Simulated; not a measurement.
**ThTi2O6 (C2/m) (72 atoms): geometry optimisation**

Wanted: the relaxed structure of ThTi2O6 (C2/m) (72 atoms) and its electronic structure.

Program: an electronic-structure code. Level of theory: Kohn-Sham DFT, PBE, norm-conserving pseudopotentials, plane waves. Results are calculated unless marked as measured.

**1. Starting point**

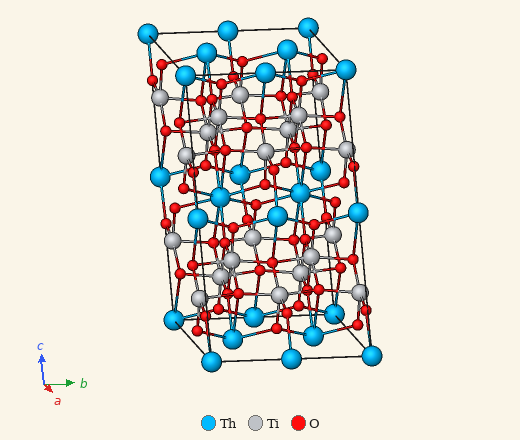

The cell as given, slightly off an axis (thorium blue, titanium light grey, oxygen red). Some periodic images of atoms are drawn too.

The cell holds 72 atoms: 8 Th, 16 Ti and 48 O. Its edges and angles: a = 9.822 Å, b = 7.648 Å, c = 14.072 Å, α = 90.0°, β = 118.8°, γ = 90.0°. It derives from ThTi2O6 (C2/m), repeated 1×2×2. ThTi2O6, space group C2/m, structure from the Crystallography Open Database, 1 x 2 x 2 conventional cells; every coordinate displaced by a Gaussian of 0.02 Å.

Limits known from the start: Sampling is at Γ alone, for a cell whose shortest periodic width is 8 Å. No spin–orbit coupling is included, so levels derived from the heavy atoms are approximate.

**2. Single point at the start**

A single point comes first, to see the forces before anything moves.

Input file input.yaml:

```yaml
crystal:
  lattice:
    - [9.822, 0.0, 0.0]
    - [0.0, 7.648, 0.0]
    - [-6.78784, 0.0, 12.32665]
  atoms:
    - { symbol: Th, position: [0.99931, 0.00106, 0.99998] }
    - { symbol: Th, position: [0.49982, 0.25036, 0.00113] }
    - { symbol: Ti, position: [0.81807, 0.00042, 0.19456] }
    - { symbol: Ti, position: [0.17416, 0.00078, 0.30264] }
    - { symbol: Ti, position: [0.3213, 0.24901, 0.19379] }
    - { symbol: Ti, position: [0.67748, 0.25011, 0.30226] }
    - { symbol: O, position: [0.79685, 0.24912, 0.20401] }
    - { symbol: O, position: [0.2023, 0.24769, 0.29505] }
    - { symbol: O, position: [0.30454, 0.00217, 0.20637] }
    - { symbol: O, position: [0.7007, 0.00078, 0.29388] }
    - { symbol: O, position: [0.97324, 0.99493, 0.15606] }
    - { symbol: O, position: [0.02387, 0.00099, 0.34052] }
    - { symbol: O, position: [0.47672, 0.24949, 0.15706] }
    - { symbol: O, position: [0.5249, 0.25048, 0.34124] }
    - { symbol: O, position: [0.66227, 0.00066, 0.05921] }
    - { symbol: O, position: [0.34002, 0.99874, 0.44093] }
    - { symbol: O, position: [0.16368, 0.24949, 0.05727] }
    - { symbol: O, position: [0.83582, 0.24605, 0.43975] }
    - { symbol: Th, position: [0.00021, 0.99632, 0.5006] }
    - { symbol: Th, position: [0.50299, 0.2521, 0.49747] }
    - { symbol: Ti, position: [0.81399, 0.00062, 0.69369] }
    - { symbol: Ti, position: [0.17976, 0.00181, 0.80346] }
    - { symbol: Ti, position: [0.3197, 0.25092, 0.69746] }
    - { symbol: Ti, position: [0.67717, 0.25095, 0.80348] }
    - { symbol: O, position: [0.79393, 0.2499, 0.70429] }
    - { symbol: O, position: [0.19943, 0.25019, 0.79105] }
    - { symbol: O, position: [0.29501, 0.99501, 0.7039] }
    - { symbol: O, position: [0.70252, 0.99865, 0.79248] }
    - { symbol: O, position: [0.97343, 0.99968, 0.65845] }
    - { symbol: O, position: [0.02354, 0.99776, 0.84112] }
    - { symbol: O, position: [0.47258, 0.25051, 0.65766] }
    - { symbol: O, position: [0.52356, 0.25195, 0.84252] }
    - { symbol: O, position: [0.65599, 0.99763, 0.5557] }
    - { symbol: O, position: [0.34162, 0.99779, 0.94279] }
    - { symbol: O, position: [0.16403, 0.25041, 0.55941] }
    - { symbol: O, position: [0.8413, 0.25311, 0.94232] }
    - { symbol: Th, position: [0.00017, 0.49921, 0.99999] }
    - { symbol: Th, position: [0.49965, 0.75308, 0.00169] }
    - { symbol: Ti, position: [0.82354, 0.49801, 0.1972] }
    - { symbol: Ti, position: [0.17906, 0.49908, 0.30373] }
    - { symbol: Ti, position: [0.32363, 0.7483, 0.19611] }
    - { symbol: Ti, position: [0.67862, 0.74661, 0.30482] }
    - { symbol: O, position: [0.79455, 0.75167, 0.20692] }
    - { symbol: O, position: [0.19947, 0.74878, 0.2942] }
    - { symbol: O, position: [0.2993, 0.50006, 0.2075] }
    - { symbol: O, position: [0.70201, 0.49761, 0.29315] }
    - { symbol: O, position: [0.97397, 0.50297, 0.15639] }
    - { symbol: O, position: [0.03024, 0.50762, 0.34456] }
    - { symbol: O, position: [0.4777, 0.74629, 0.15873] }
    - { symbol: O, position: [0.52441, 0.7523, 0.34329] }
    - { symbol: O, position: [0.66203, 0.49514, 0.05721] }
    - { symbol: O, position: [0.34385, 0.50311, 0.44303] }
    - { symbol: O, position: [0.15882, 0.75085, 0.05734] }
    - { symbol: O, position: [0.83853, 0.74993, 0.44072] }
    - { symbol: Th, position: [0.99551, 0.49374, 0.4976] }
    - { symbol: Th, position: [0.50066, 0.752, 0.50162] }
    - { symbol: Ti, position: [0.82134, 0.49335, 0.69822] }
    - { symbol: Ti, position: [0.17831, 0.50195, 0.80246] }
    - { symbol: Ti, position: [0.32083, 0.75121, 0.69677] }
    - { symbol: Ti, position: [0.67807, 0.74938, 0.79858] }
    - { symbol: O, position: [0.79629, 0.75367, 0.70397] }
    - { symbol: O, position: [0.20159, 0.7502, 0.79714] }
    - { symbol: O, position: [0.29531, 0.50055, 0.70573] }
    - { symbol: O, position: [0.70366, 0.50487, 0.7957] }
    - { symbol: O, position: [0.97276, 0.50194, 0.65673] }
    - { symbol: O, position: [0.02637, 0.50178, 0.84429] }
    - { symbol: O, position: [0.47617, 0.74781, 0.65692] }
    - { symbol: O, position: [0.52678, 0.75042, 0.84117] }
    - { symbol: O, position: [0.66256, 0.50428, 0.56046] }
    - { symbol: O, position: [0.33738, 0.50058, 0.94235] }
    - { symbol: O, position: [0.16086, 0.7517, 0.55864] }
    - { symbol: O, position: [0.83968, 0.7531, 0.94316] }
kpoints:
  mp_grid: { grid: [1, 1, 1] }
hamiltonian:
  xc: pbe
  pseudopotentials: { kind: nc, accuracy: standard }
scf:
  occupations: { method: fixed }
output:
  forces: true
```

Command:

```console
$ dft run input.yaml --threads 8 --pin off --max-ram 15872MiB --backend cpu --events-out ev --progress --plain --runs-dir out
```

Numbers of over 12 decimals in the logs are rounded to 6 here.

What it wrote:

```text
Engine: dft, x86_64-unknown-linux-gnu
Pseudopotentials: kind: nc
Pseudopotential: Th, nc, valence charge 22, recommended cutoff 950 eV (normal), Th.nc.paw
Pseudopotential: Ti, nc, valence charge 12, recommended cutoff 1142.878222 eV (normal), Ti.nc.paw (PseudoDojo's, or run here from an input of PseudoDojo's; its table is named by hamiltonian.pseudopotentials.accuracy)
Pseudopotential: O, nc, valence charge 6, recommended cutoff 1142.878222 eV (normal), O.nc.paw (PseudoDojo's, or run here from an input of PseudoDojo's; its table is named by hamiltonian.pseudopotentials.accuracy)
[... 5 lines on functional and potentials left out ...]
Crystal: 72 atoms, lattice volume = 925.961 Å³
Basis set: ecut = 1142.878222 eV, 81139 PW (Γ), exchange–correlation on 240×180×320 points (8 copies of the dense FFT grid, shifted against one another)
Bands: 400, of which v1, the nominal top of the filled ones, is band 328 counted from 1 (327 counted from 0)
Symmetry: 1 space group operations
Space group: P1 (ITA 1), of the structure as read, at distance tolerance 9.7e-5 Å
k-points: 1
[... 3 lines on functional and potentials left out ...]
Initial density: superposition of atomic densities (chi_scale 0.1, normalization cell, long waves kept (reshape's long-wave potential 0.11 eV rms))
Initial wavefunctions: pseudopotential atomic-orbital guess
Functional: x = pbe(κ = 0.804, μ = 0.219515), c = pbe(β = 0.066725)
SCF iter   1: F=—  HF=-85371.696217 eV  |F-HF|=—  |Δ(HF+E_count)|=         —  Δρ=1.00e-1  dr2=1.84e2  ethr=3.10e-3  ⟨swp⟩=5.0  Hψ=1298  notcnv=0  defer=57
preconditioner: auto → Resta (q_TF=auto, 2.576 Å⁻¹)  ε∞=8.4  [insulator: Δε(μ)=1.094 eV  Ē_g=9.352 eV  n_scr=262 (ndim 8)  ℏωp=25.4 eV  f_vac=0.001  ε∞_Penn≈8.4]
SCF iter   2: F=—  HF=-85342.124699 eV  |F-HF|=—  |Δ(HF+E_count)|=    2.96e1  Δρ=4.02e-2  dr2=1.76e1  ethr=3.10e-3  ⟨swp⟩=7.0  Hψ=964  notcnv=0  defer=65
SCF iter   3: F=—  HF=-85338.591113 eV  |F-HF|=—  |Δ(HF+E_count)|=    3.53e0  Δρ=2.34e-2  dr2=5.56e0  ethr=2.69e-3  ⟨swp⟩=2.0  Hψ=542  notcnv=0  defer=68
SCF iter   4: F=—  HF=-85337.827492 eV  |F-HF|=—  |Δ(HF+E_count)|=   7.64e-1  Δρ=1.04e-2  dr2=1.65e0  ethr=8.47e-4  ⟨swp⟩=4.0  Hψ=703  notcnv=0  defer=69
SCF iter   5: F=—  HF=-85337.687456 eV  |F-HF|=—  |Δ(HF+E_count)|=   1.40e-1  Δρ=4.03e-3  dr2=1.81e-1  ethr=2.51e-4  ⟨swp⟩=2.0  Hψ=537  notcnv=0  defer=69
SCF iter   6: F=—  HF=-85337.767605 eV  |F-HF|=—  |Δ(HF+E_count)|=   8.01e-2  Δρ=2.56e-3  dr2=6.07e-2  ethr=2.76e-5  ⟨swp⟩=5.0  Hψ=1281  notcnv=0  defer=70
SCF iter   7: F=—  HF=-85337.784985 eV  |F-HF|=—  |Δ(HF+E_count)|=   1.74e-2  Δρ=8.57e-4  dr2=7.30e-3  ethr=9.25e-6  ⟨swp⟩=5.0  Hψ=544  notcnv=0  defer=70
SCF iter   8: F=—  HF=-85337.791403 eV  |F-HF|=—  |Δ(HF+E_count)|=   6.42e-3  Δρ=2.84e-4  dr2=6.41e-4  ethr=1.11e-6  ⟨swp⟩=3.0  Hψ=553  notcnv=0  defer=70
SCF iter   9: F=—  HF=-85337.791887 eV  |F-HF|=—  |Δ(HF+E_count)|=   4.84e-4  Δρ=2.03e-4  dr2=3.07e-4  ethr=9.77e-8  ⟨swp⟩=3.0  Hψ=632  notcnv=0  defer=69
SCF iter  10: F=—  HF=-85337.791861 eV  |F-HF|=—  |Δ(HF+E_count)|=   2.58e-5  Δρ=4.46e-5  dr2=1.63e-5  ethr=4.68e-8  ⟨swp⟩=2.0  Hψ=534  notcnv=0  defer=69
SCF iter  11: F=—  HF=-85337.795845 eV  |F-HF|=—  |Δ(HF+E_count)|=   3.98e-3  Δρ=2.04e-5  dr2=3.64e-6  ethr=2.49e-9  ⟨swp⟩=3.0  Hψ=692  notcnv=0  defer=69
SCF iter  12: F=—  HF=-85337.795846 eV  |F-HF|=—  |Δ(HF+E_count)|=   7.66e-7  Δρ=1.02e-5  dr2=8.80e-7  ethr=5.54e-10  ⟨swp⟩=2.0  Hψ=549  notcnv=0  defer=69
SCF iter  13: F=-85337.795846 eV  HF=-85337.795846 eV  |F-HF|=1.22e-8  |Δ(HF+E_count)|=   2.07e-7  Δρ=2.97e-6  dr2=9.59e-8  ethr=1.52e-11  ⟨swp⟩=6.0  Hψ=2114  notcnv=0
SCF 1 converged in 13 iterations: F = -85337.795846 eV  dr2 = 9.59e-8
SCF converged after 13 iterations
Free energy (F): -85337.795846 eV
Harris-Foulkes:  -85337.795846 eV  (|F-HF|=1.22e-8)
Internal energy: -85337.795846 eV  (E = F + TS)
E sigma→0 (E₀):  -85337.795846 eV
Fermi energy:    9.467149 eV
--- Per-component energies (eV) ---
  E_band       = -8651.603716
  E_kinetic    = 37883.210505
  E_local      = -69072.828847  (includes V_loc(G=0)·N_el)
  E_nonlocal   = -6027.733367
  E_hartree    = 21519.394339
  E_xc         = -13210.588633
  E_vxc        = -14473.035405  (∫ρ·V_xc dr)
  E_ewald      = -56429.249843
  E_smearing   = -0.000000  (= −TS)
  E_closure    = 0.000000  (closes the sum)
  Σ components = -85337.795846   (vs F -85337.795846, Δ=0.00e0)
--- Forces (eV/Å), atoms counted from 1 ---
  atom   1  Th     0.05334214    -0.62842984    -0.30183509
  atom   2  Th     0.06814089     0.35993497    -0.14802995
  atom   3  Ti     1.65325607    -0.35278010     1.50428052
  atom   4  Ti    -0.54162310    -0.39340614    -0.39335221
  atom   5  Ti     1.17080008    -0.18485357     1.16470948
  atom   6  Ti    -1.39541054    -0.48958576    -0.93625723
  atom   7  O     -1.58928659     0.28381159     0.52588355
  atom   8  O      1.68902411     0.41773835    -0.46803325
  atom   9  O     -1.89127717    -0.33279120     0.26044142
  atom  10  O      1.71108659    -0.24422622    -0.40042412
  atom  11  O      1.04146734     0.15242858    -1.07926618
  atom  12  O     -1.59546544     0.06396672     1.57905028
  atom  13  O      1.05724801     0.07185833    -1.23312904
  atom  14  O     -1.09010596     0.11649229     1.26274162
[...]
atom  71  O     -1.03200066    -0.39552703    -1.45404259
  atom  72  O      0.81373487    -0.09809131     0.48994051
  max |Σ_I F_I| component: 5.03e-5 eV/Å
```

Wall time 19 s (8 threads of Intel Xeon at 2.60GHz (Ice Lake), shared host); peak memory 4.3 GiB; 2.1 min of CPU time.

Reading the cycles: dr2 is the Hartree energy of the density residual (eV), the measure of convergence; HF is the Harris–Foulkes estimate of the energy, which meets the free energy F at convergence.

Numbers from this run:

* free energy: -85337.7958 eV
* free energy per atom: -1185.2472 eV/atom
* SCF cycles: 13
* r.m.s. force component: 0.9361 eV/Å
* longest force: 2.644 eV/Å
* Fermi energy: 9.467 eV

The r.m.s. force component of 0.94 eV/Å sets the starting point.

Neighbours are counted within 2.64 Å (O-Ti), 3.18 Å (O-Th).

Length of the force by element and coordination:

| element | coordination | atoms | mean length of the force (eV/Å) | spread | least | most |
| --- | --- | --- | --- | --- | --- | --- |
| O | all | 48 | 1.65 | 0.350 | 0.844 | 2.28 |
| O | 3 | 32 | 1.56 | 0.382 | 0.844 | 2.28 |
| O | 4 | 16 | 1.84 | 0.157 | 1.58 | 2.21 |
| Th | all | 8 | 0.616 | 0.233 | 0.187 | 0.973 |
| Ti | all | 16 | 1.67 | 0.521 | 0.776 | 2.64 |

**3. Relaxation**

With the cell held, the atoms are moved downhill towards a nearby minimum.

input.yaml, as its differences from that of step 2:

```diff
@@ -16 +16,4 @@
   forces: true
+relax:
+  f_tol: 0.03
+  max_steps: 60
```

What it wrote:

```text
[...]
Crystal: 72 atoms, lattice volume = 925.961 Å³
Basis set: ecut = 1142.878222 eV, 81139 PW (Γ), exchange–correlation on 240×180×320 points (8 copies of the dense FFT grid, shifted against one another)
Bands: 400, of which v1, the nominal top of the filled ones, is band 328 counted from 1 (327 counted from 0)
Symmetry: 1 space group operations
[...]
k-points: 1
[...]
SCF iter   1: F=—  HF=-85371.696219 eV  |F-HF|=—  |Δ(HF+E_count)|=         —  Δρ=1.00e-1  dr2=1.84e2  ethr=3.10e-3  ⟨swp⟩=5.0  Hψ=1298  notcnv=0  defer=57
[...]
SCF iter  10: F=-85337.795835 eV  HF=-85337.795838 eV  |F-HF|=3.00e-6  |Δ(HF+E_count)|=   8.24e-6  Δρ=4.87e-5  dr2=2.11e-5  ethr=3.43e-9  ⟨swp⟩=6.0  Hψ=2067  notcnv=0
SCF 1 converged in 10 iterations: F = -85337.795835 eV  dr2 = 2.11e-5
relax step   1: F+E_penalty+E_count = -85337.79583517 eV  Δ(F+E_penalty+E_count) = +0.000e0 eV  max|allowed force component| = 2.229e0 eV/Å  Δτ_max = 0.0000 Å  (10 SCF iters, dr2 threshold 2.25e-5 eV, accepted)
[...]
relax step   2: F+E_penalty+E_count = -85341.11868566 eV  Δ(F+E_penalty+E_count) = -3.323e0 eV  max|allowed force component| = 1.493e0 eV/Å  Δτ_max = 0.1580 Å  (7 SCF iters, dr2 threshold 1.00e-4 eV, accepted)
[...]
relax step   3: F+E_penalty+E_count = -85341.59523751 eV  Δ(F+E_penalty+E_count) = -4.766e-1 eV  max|allowed force component| = 1.342e0 eV/Å  Δτ_max = 0.1690 Å  (7 SCF iters, dr2 threshold 1.00e-4 eV, accepted)
relax step   4: F+E_penalty+E_count = -85342.05916855 eV  Δ(F+E_penalty+E_count) = -4.639e-1 eV  max|allowed force component| = 1.379e-1 eV/Å  Δτ_max = 0.0943 Å  (7 SCF iters, dr2 threshold 1.00e-4 eV, accepted)
relax step   5: F+E_penalty+E_count = -85342.06815101 eV  Δ(F+E_penalty+E_count) = -8.982e-3 eV  max|allowed force component| = 1.835e-2 eV/Å  Δτ_max = 0.0185 Å  (7 SCF iters, dr2 threshold 1.19e-6 eV, accepted)
[...]
relax step   6: F+E_penalty+E_count = -85342.06815127 eV  Δ(F+E_penalty+E_count) = -2.598e-7 eV  max|allowed force component| = 1.836e-2 eV/Å  Δτ_max = 0.0000 Å  (4 SCF iters, accepted)
SCF converged after 4 iterations
Free energy (F): -85342.068151 eV
[...]
Internal energy: -85342.068151 eV  (E = F + TS)
E sigma→0 (E₀):  -85342.068151 eV
Fermi energy:    9.297794 eV
[...]
--- Forces (eV/Å), atoms counted from 1 ---
  atom   1  Th     0.00261792     0.00216623     0.00119231
  atom   2  Th     0.00067363    -0.00106204    -0.00050360
  atom   3  Ti     0.00493559     0.00351014    -0.01557988
  atom   4  Ti    -0.00449085    -0.00010398     0.00819093
  atom   5  Ti     0.00473231     0.00074932    -0.00875024
  atom   6  Ti    -0.00422693    -0.00120233     0.00502642
  atom   7  O      0.00504743    -0.00137164    -0.00234933
  atom   8  O     -0.00641131     0.00008354     0.00300233
  atom   9  O      0.00676003    -0.00033333    -0.00732308
  atom  10  O     -0.00350985     0.00092853     0.00121271
  atom  11  O     -0.00288876     0.00028297     0.00476984
  atom  12  O     -0.00090669     0.00036139    -0.00237623
  atom  13  O      0.00013899     0.00169416     0.00724580
  atom  14  O      0.00497071     0.00195130    -0.00551514
[...]
atom  71  O     -0.00114407    -0.00041899     0.00146635
  atom  72  O      0.00029736     0.00260277    -0.00106880
  max |Σ_I F_I| component: 2.59e-5 eV/Å
--- Relaxed structure (6 steps of the walk, 6 accepted, 0 SCFs on fresh bases) ---
  F+E_penalty+E_count = -85342.06815127 eV   max|allowed force component| = 1.836e-2 eV/Å
  atoms:
    - { symbol: Th, position: [0.999485, 7.04591425867321e-5, 0.999707] }
    - { symbol: Th, position: [0.500297, 0.249981, -2.2326473004421983e-5] }
    - { symbol: Ti, position: [0.822909, -0.000177585, 0.195118] }
    - { symbol: Ti, position: [0.176565, 0.00017996, 0.304433] }
[...]
- { symbol: O, position: [0.843157, 0.750099, 0.946381] }
```

Wall time 71 s (8 threads); peak memory 4.3 GiB; 8.5 min of CPU time.

The steps of the relaxation:

| step | energy less that of the first step (eV) | largest force component (eV/Å) |
| --- | --- | --- |
| 1 | 0.0000 | 2.2289 |
| 2 | -3.3229 | 1.4927 |
| 3 | -3.7994 | 1.3420 |
| 4 | -4.2633 | 0.1379 |
| 5 | -4.2723 | 0.0184 |
| 6 | -4.2723 | 0.0184 |

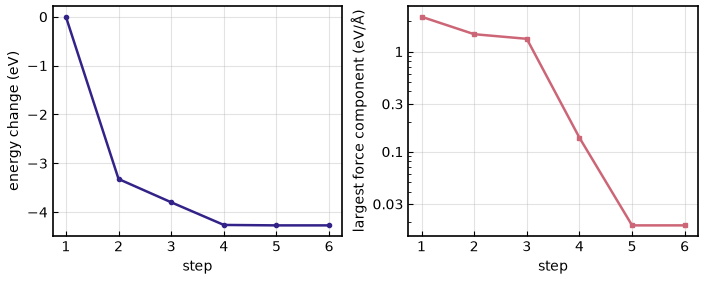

Energy and largest force along the relaxation.

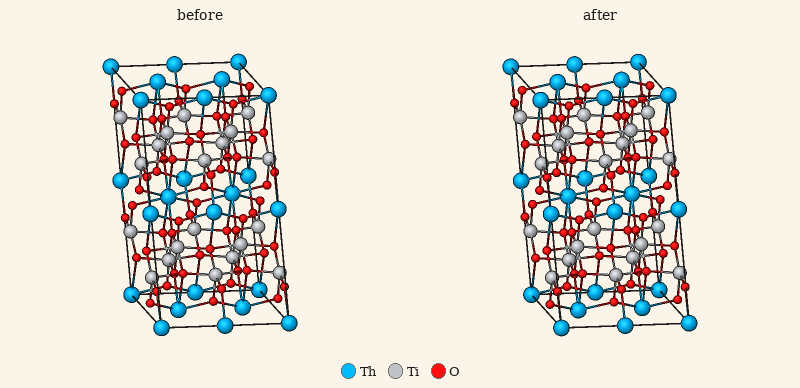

Before and after, at one scale.

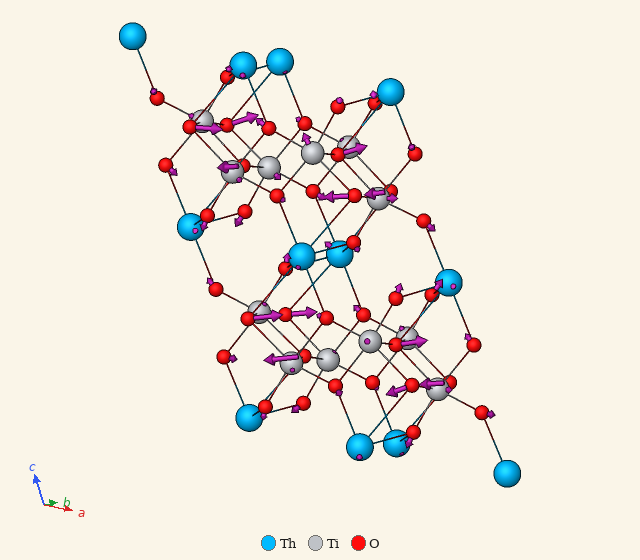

Displacements in the relaxation, exaggerated; the longest in the cell stands for 0.25 Å. Drawn is a slice 4 Å thick, seen at a slant to the ac plane.

The atoms that moved most (Å):

| atom | dx | dy | dz | length |
| --- | --- | --- | --- | --- |
| O9 | -0.236 | -0.016 | -0.073 | 0.248 |
| O44 | 0.199 | 0.010 | 0.063 | 0.209 |
| O26 | 0.176 | -0.002 | 0.096 | 0.201 |
| O62 | 0.198 | -0.002 | 0.026 | 0.200 |
| O45 | -0.176 | 0.000 | -0.087 | 0.196 |
| O10 | 0.184 | -0.006 | 0.064 | 0.195 |
| O8 | 0.177 | 0.018 | 0.051 | 0.185 |
| O7 | -0.178 | 0.007 | -0.048 | 0.184 |

The relaxation changed the energy by -59.3 meV/atom, and atoms moved by 0.10 Å r.m.s., 0.25 Å at most.

(Part 1 of 2 ends here.)

[Logs are printed without paths, hosts, clocks, repeated set-up lines and the standing remarks that a program may print on its own settings, such as how far it seeks lower states.]

[Hosts, paths, dates, database ids (printed as entryN), source tags and the programs' standing remarks are cut or masked in the printed files.]
